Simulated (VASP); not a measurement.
# Al₃Ni: density of states

Al₃Ni (space group Pnma, No. 62), with a = 6.565 Å, b = 7.321 Å and c = 4.783 Å. A PBEsol calculation by VASP (a plane-wave cutoff of 450 eV and 7 × 7 × 10 k-points). The cell was relaxed with PBEsol. Zero is the Fermi level.

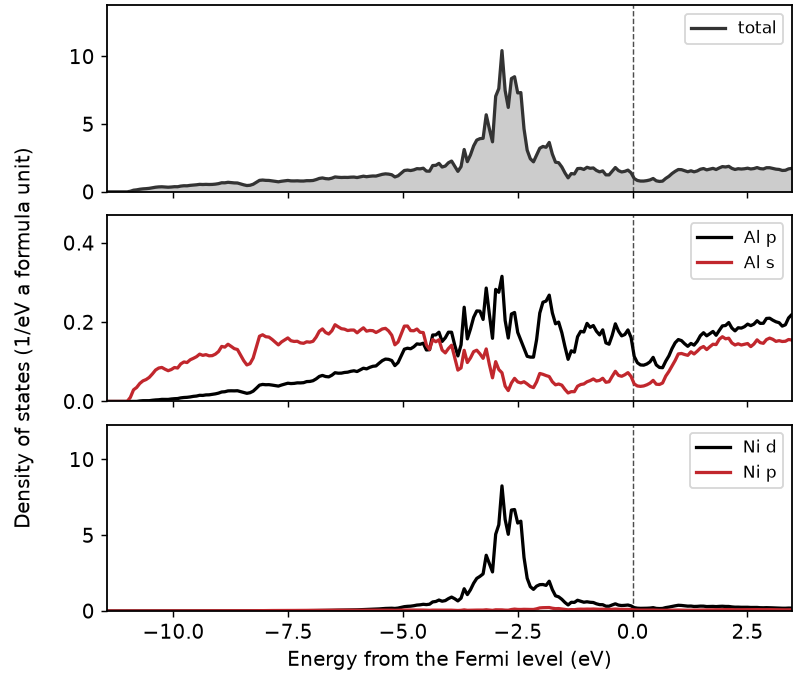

The density of states at the Fermi level is 1.1 per eV and formula unit. From about −10.9 eV up to zero the filled states follow one another without a break and hold 19 electrons a formula unit; taken together they are mainly Ni d (about 45 %). Of the uppermost eV alone Ni d makes up only about 25 %. The curves by orbital and the shares of the total count only what lies inside spheres round the atoms; the rest lies between them. The structure is taken as given: this run doesn't tell whether it is the form that the compound takes at room conditions.

Cost of the run (VASP, SCF and DOS, PBEsol, spin-polarised, Al3Ni, 16 atoms, k-mesh 7×7×10, cutoff 450 eV): 17 min of wall time on 2 MPI ranks of Intel Xeon 6975P-C (Granite Rapids), shared host.
